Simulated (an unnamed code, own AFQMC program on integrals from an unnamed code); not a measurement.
# AlGeH₂ (doublet): AFQMC on the coupled-cluster ladder at distance Ge1–Al2 = 8.480 Å, cc-pVDZ, part 2 of 2

unnamed code, Gaussian basis, and an in-house AFQMC program on its integrals; all values are calculated; cc-pVDZ, frozen cores. The steps go on from the part before.

## Step 9: CCSDT(Q) on UHF

Contents of in.yaml:

```yaml
crystal:
  periodic: [false, false, false]
  atoms:
    - {symbol: Ge, position_ang: [0.000000, 0.000000, 6.766539]}
    - {symbol: Al, position_ang: [0.000000, 0.000000, -1.713461]}
    - {symbol: H, position_ang: [0.000000, -1.374627, -2.526539]}
    - {symbol: H, position_ang: [0.000000, 1.374627, -2.526539]}
basis:
  gaussian: {orbitals: cc-pVDZ}
magnetization: {spin_polarized: true, initial_magnetization: 1}
correlation: {method: ccsdt_q, electrons: outside_noble_gas}
```

The run is started by

```
> dft run in.yaml --threads 1 --pin off --events-out ev --progress --plain --max-ram 1382MiB
```

The log of the run (excerpt; [...] marks lines left out):

```text
Functional definition: HF
  name "HF"
  cite "Fock, Z. Phys. 61, 126 (1930) doi:10.1007/BF01340294"
  parent pbe
[...]
989 factors; integrals over basis functions are off by at most 1.7e-7 eV
[...]
mean field -63084.63323444 eV, -2318.3175110654 hartree, gradient 3.0e-10 eV, S^2 1.762302; 33 other end points of the search recorded, 0 dependent functions left out
determinant -63084.63323444 eV, -2318.3175110654 hartree, with singles and doubles -63088.20820241 eV, -2318.4488887152 hartree
determinant -63084.63304918 eV, -2318.3175042573 hartree, with singles and doubles -63088.20785718 eV, -2318.4488760282 hartree
determinant -63084.63252407 eV, -2318.3174849597 hartree, with singles and doubles -63088.20739109 eV, -2318.4488588995 hartree
determinant -63084.24761726 eV, -2318.3033398955 hartree, with singles and doubles -63087.84583728 eV, -2318.4355720421 hartree
[...]
determinant -63084.24761726 eV, -2318.3033398955 hartree, with singles and doubles -63087.86869559 eV, -2318.4364120698 hartree
determinant -63084.24742803 eV, -2318.3033329415 hartree, with singles and doubles -63087.86833934 eV, -2318.4363989777 hartree
determinant -63084.24688843 eV, -2318.3033131114 hartree, with singles and doubles -63087.86787277 eV, -2318.4363818316 hartree
19 core orbitals not correlated: weight in the atoms' cores, before any rotation towards them, 1.000 or more for the frozen orbitals, at most 0.000 for the correlated occupied ones
reference -63084.63323444 eV, -2318.3175110654 hartree; 5, 4 occupied and 31, 32 virtual orbitals, 989 factors
second order -2.60964364 eV of doubles, -0.00000000 eV of singles
cycle   1  -3.27651460 eV  change   -6.7e-1 eV  update   7.2e-2
[...]
cycle  16  -3.64344233 eV  change   -1.6e-7 eV  update   3.7e-7
perturbative correction -0.00107798 eV, -0.0000396149 hartree
Total energy: -63088.27775475 eV, -2318.4514447164 hartree
```

It took 42 s on 1 thread of Arm Neoverse V2, shared host.

From the report: ⟨S²⟩ of the determinant 1.762 (pure doublet: 0.75); correlation -3.6445 eV; T1 0.012; largest double amplitude 0.10. The determinant is far from a pure spin state, so its energy mixes those of several spin states (harmless only where they are near-degenerate, as at dissociation).

## Step 10: Phaseless AFQMC, CISD trial on UHF

It reads the integrals that the CCSD(T) run on this determinant wrote.

The run is started by

```
> afqmc ham --method phaseless --trial cisd --walkers 60 --populations 1 --least-time 40 --time-step 0.005 --steps-per-block 50 --equilibration-blocks 40 --max-blocks 300 --target-error 0.00072 --factor-cut 1e-05 --start spin_pure --seed 4633 --release-times 0.24,0.51,0.99,1.62,2.4 --release-step 0.03 --release-every 4 --taylor-order 6
```

The log of the run:

```text
orbitals 36  electrons 5 4  factors 228 of 595
reference energy -2318.31750978 Eh
CCSD correlation -0.13138599 Eh in 12 cycles, weight of the determinant in the CISD state 0.8988
energy of the start -2318.448757 Eh
 block  time / (1/Eh)  mean weight  energy / Eh
     1     0.250  1.0005  -2318.447389
     2     0.500  1.0009  -2318.447267
     3     0.750  0.9986  -2318.447616
     4     1.000  0.9989  -2318.447899
     5     1.250  1.0006  -2318.448606
     6     1.500  0.9995  -2318.448642
     7     1.750  1.0002  -2318.448911
     8     2.000  0.9998  -2318.449395
     9     2.250  1.0001  -2318.450069
    10     2.500  1.0008  -2318.449888
    11     2.750  0.9998  -2318.449776
    16     4.000  0.9998  -2318.450344
    21     5.250  1.0006  -2318.450843
    26     6.500  1.0016  -2318.449421
    31     7.750  1.0021  -2318.450608
    36     9.000  1.0009  -2318.452645
    41    10.250  1.0013  -2318.451889
    46    11.500  1.0008  -2318.450590
    51    12.750  1.0008  -2318.450798
    56    14.000  0.9995  -2318.450458
    61    15.250  1.0014  -2318.450428
    66    16.500  0.9995  -2318.451904
    71    17.750  1.0013  -2318.449729
    76    19.000  0.9980  -2318.450093
    81    20.250  1.0023  -2318.451413
    86    21.500  0.9994  -2318.449309
    91    22.750  0.9995  -2318.450178
    96    24.000  1.0012  -2318.451606
   101    25.250  0.9990  -2318.450922
   106    26.500  0.9991  -2318.450159
   111    27.750  0.9994  -2318.451917
   116    29.000  0.9990  -2318.450265
   121    30.250  1.0007  -2318.450377
   126    31.500  1.0015  -2318.450164
   131    32.750  1.0003  -2318.450776
   136    34.000  0.9997  -2318.450080
   141    35.250  0.9996  -2318.448870
   146    36.500  1.0008  -2318.449776
   151    37.750  1.0010  -2318.450194
   156    39.000  1.0006  -2318.450874
   161    40.250  1.0032  -2318.450188
   166    41.500  0.9999  -2318.451047
   171    42.750  0.9992  -2318.451355
   176    44.000  1.0012  -2318.451371
   181    45.250  1.0021  -2318.452373
   186    46.500  0.9996  -2318.449984
   191    47.750  0.9996  -2318.449701
   196    49.000  1.0006  -2318.450501
blocks merged  error / Eh  count
     1  0.000097  160
     2  0.000125  80
     4  0.000161  40
     8  0.000180  20
    16  0.000215  10
released: time / (1/Eh)  energy / Eh  error  mean overlap
  0.24  -2318.451144  0.000213  0.9883
  0.51  -2318.451163  0.000169  0.9862
  0.99  -2318.451121  0.000183  1.0017
  1.62  -2318.451107  0.000208  1.0103
  2.40  -2318.451275  0.000261  1.0020
energy -2318.450845 +/- 0.000180 Eh
```

Hardware: 1 thread of Arm Neoverse V2, shared host.

Energy -63088.2614 ± 0.0049 eV. Caveats: constraint bias not in the error.

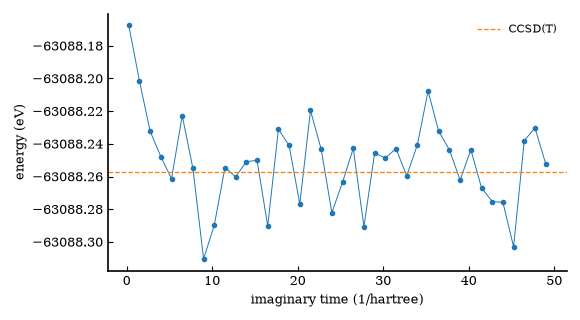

Block energies along the walk.

## Step 11: CCSD(T) on ROHF

in.yaml: that of step 9 with these lines changed.

```diff
@@ -9,3 +9,3 @@
   gaussian: {orbitals: cc-pVDZ}
-magnetization: {spin_polarized: true, initial_magnetization: 1}
-correlation: {method: ccsdt_q, electrons: outside_noble_gas}
+magnetization: {spin_polarized: false, initial_magnetization: 1}
+correlation: {method: ccsd_t, electrons: outside_noble_gas, hamiltonian_folder: ham}
```

The run is started by

```
> dft run in.yaml --threads 1 --pin off --events-out ev --progress --plain --max-ram 1382MiB
```

The log of the run (excerpt; [...] marks lines left out):

```text
Functional definition: HF
  name "HF"
  cite "Fock, Z. Phys. 61, 126 (1930) doi:10.1007/BF01340294"
  parent pbe
[...]
595 factors; integrals over basis functions are off by at most 1.1e-3 eV
[...]
mean field -63082.92492160 eV, -2318.2547317264 hartree, gradient 9.4e-11 eV, S^2 0.750000; 17 other end points of the search recorded, 0 dependent functions left out
[...]
determinant -63082.92492160 eV, -2318.2547317264 hartree, with singles and doubles -63087.08250995 eV, -2318.4075202801 hartree
determinant -63082.92381774 eV, -2318.2546911603 hartree, with singles and doubles -63087.08179346 eV, -2318.4074939498 hartree
determinant -63082.92355358 eV, -2318.2546814527 hartree, with singles and doubles -63087.08128057 eV, -2318.4074751013 hartree
determinant -63080.87048520 eV, -2318.1792325812 hartree, with singles and doubles -63085.34076948 eV, -2318.3435124986 hartree
[...]
determinant -63080.37354988 eV, -2318.1609705453 hartree, with singles and doubles -63086.85514038 eV, -2318.3991646026 hartree
determinant -63080.37354988 eV, -2318.1609705453 hartree, with singles and doubles -63088.19472086 eV, -2318.4483932775 hartree
unrestricted determinant -63084.63319957 eV, -2318.3175097839 hartree, S^2 1.7623
19 core orbitals not correlated: weight in the atoms' cores, before any rotation towards them, 1.000 or more for the frozen orbitals, at most 0.000 for the correlated occupied ones
reference -63080.65053897 eV, -2318.1711497067 hartree; 5, 4 occupied and 31, 32 virtual orbitals, 595 factors
second order -6.28980553 eV of doubles, -0.07084523 eV of singles
cycle   1  -4.38713603 eV  change    -1.4e0 eV  update   1.7e-1
[...]
cycle  36  -7.54325474 eV  change    3.2e-7 eV  update   3.1e-7
perturbative correction -0.17345172 eV, -0.0063742332 hartree
WARN: these amplitudes may be one of several solutions (largest doubles amplitude 0.12, level shift 8.29 eV)
Total energy: -63088.36724544 eV, -2318.4547334385 hartree
```

Wall time 27 s (1 thread of Arm Neoverse V2, shared host).

From the report: correlation -7.7167 eV; T1 0.339; largest double amplitude 0.12. The report flags that the cluster equations may have other roots.

This run also writes the integrals to the folder ham.

## Step 12: Phaseless AFQMC, CISD trial on ROHF

It reads the integrals that the CCSD(T) run on this determinant wrote.

The run is started by

```
> afqmc ham --method phaseless --trial cisd --walkers 60 --populations 1 --least-time 40 --time-step 0.005 --steps-per-block 50 --equilibration-blocks 40 --max-blocks 300 --target-error 0.00072 --factor-cut 1e-05 --start spin_pure --seed 4633 --release-times 0.24,0.51,0.99,1.62,2.4 --release-step 0.03 --release-every 4 --taylor-order 6
```

The log of the run:

```text
orbitals 36  electrons 5 4  factors 228 of 595
reference energy -2318.17114971 Eh
CCSD correlation -0.25225759 Eh in 32 cycles, weight of the determinant in the CISD state 0.4329
energy of the start -2318.423398 Eh
 block  time / (1/Eh)  mean weight  energy / Eh
     1     0.250  0.9998  -2318.418420
     2     0.500  1.0004  -2318.417580
     3     0.750  0.9992  -2318.419170
     4     1.000  0.9993  -2318.418271
     5     1.250  1.0007  -2318.420207
     6     1.500  0.9995  -2318.423911
     7     1.750  1.0003  -2318.425631
     8     2.000  0.9990  -2318.428257
     9     2.250  1.0000  -2318.424928
    10     2.500  1.0003  -2318.422728
    17     4.250  0.9991  -2318.429814
    25     6.250  1.0002  -2318.433315
    33     8.250  1.0014  -2318.440868
    41    10.250  1.0013  -2318.444066
    49    12.250  1.0010  -2318.450998
    57    14.250  1.0017  -2318.459921
    65    16.250  0.9989  -2318.456446
    73    18.250  0.9993  -2318.446989
    81    20.250  1.0035  -2318.451460
    89    22.250  0.9997  -2318.434259
    97    24.250  0.9997  -2318.430357
   105    26.250  0.9987  -2318.448323
   113    28.250  1.0002  -2318.450674
   121    30.250  1.0022  -2318.433479
   129    32.250  1.0016  -2318.441421
   137    34.250  1.0016  -2318.442756
   145    36.250  0.9996  -2318.438729
   153    38.250  1.0013  -2318.433539
   161    40.250  1.0007  -2318.440234
   169    42.250  0.9990  -2318.440778
   177    44.250  1.0011  -2318.436818
   185    46.250  1.0007  -2318.444772
   193    48.250  0.9995  -2318.442973
   201    50.250  0.9995  -2318.447430
   209    52.250  0.9978  -2318.447506
   217    54.250  1.0006  -2318.463517
   225    56.250  0.9993  -2318.452175
   233    58.250  0.9989  -2318.449499
   241    60.250  0.9991  -2318.443783
   249    62.250  1.0006  -2318.450137
   257    64.250  1.0002  -2318.428141
   265    66.250  0.9998  -2318.428137
   273    68.250  1.0006  -2318.442801
   281    70.250  1.0010  -2318.429582
   289    72.250  1.0002  -2318.418446
   297    74.250  0.9998  -2318.437056
   305    76.250  1.0026  -2318.432853
   313    78.250  0.9995  -2318.439677
   321    80.250  1.0004  -2318.436310
   329    82.250  1.0012  -2318.431126
   337    84.250  0.9991  -2318.434251
blocks merged  error / Eh  count
     1  0.000943  300
     2  0.001075  150
     4  0.001296  75
     8  0.001468  37
    16  0.001930  18
    32  0.002197  9
released: time / (1/Eh)  energy / Eh  error  mean overlap
  0.24  -2318.442848  0.002345  0.9972
  0.51  -2318.443096  0.001979  1.0044
  0.99  -2318.444893  0.001819  0.9989
  1.62  -2318.444426  0.001838  1.0122
  2.40  -2318.440824  0.002383  1.0277
energy -2318.443706 +/- 0.001930 Eh
```

Hardware: 1 thread of Arm Neoverse V2, shared host.

Energy -63088.0672 ± 0.0525 eV. The run doesn't count as converged. Caveats: constraint bias not in the error; error not settled; error above the target; amplitudes from another CCSD root; other roots.

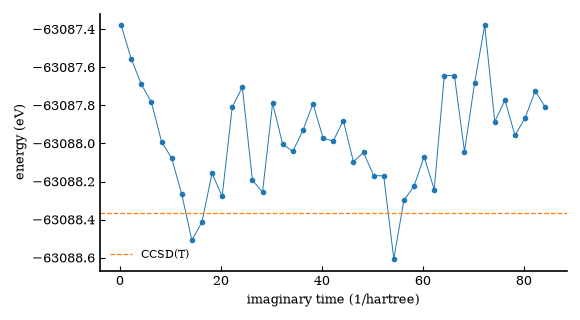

Block energies along the walk.

## Step 13: AFQMC on the ladder

On the UHF determinant, counted from CCSDT(Q) (a yardstick, not exact):

```tsv
level	energy (eV)	from CCSDT(Q) (kJ/mol)	statistical error (kJ/mol)
HF	-63084.6332	+351.6	
MP2	-63087.2428	+99.9	
CCSD	-63088.2084	+6.7	
CCSD(T)	-63088.2571	+2.0	
CCSDT(Q)	-63088.2778	0.0	
Phaseless AFQMC, CISD trial, step 0.005, 60 walkers	-63088.2614	+1.6	0.5
```

The functionals' totals stand on their own zeros and serve differences with other points: PBE -63129.926 eV; r2SCAN -63141.240 eV; PBE0 -63132.163 eV; B3LYP -63144.492 eV; wB97M-V -63138.677 eV; B2PLYP -63127.884 eV.

## Step 14: Summary of results

This closing draws on all 2 parts.

| quantity | value |
| --- | --- |
| CCSD(T) on UHF from CCSDT(Q) | +2.0 kJ/mol |
| Phaseless AFQMC, CISD trial on UHF from CCSDT(Q) | +1.6 ± 0.5 kJ/mol |

**Reading.** On UHF the phaseless walk with the CISD trial lies +1.6 kJ/mol from CCSDT(Q), 3 times its error bar. Error bars are statistical and leave out the constraint, the time step and what remains of the start.
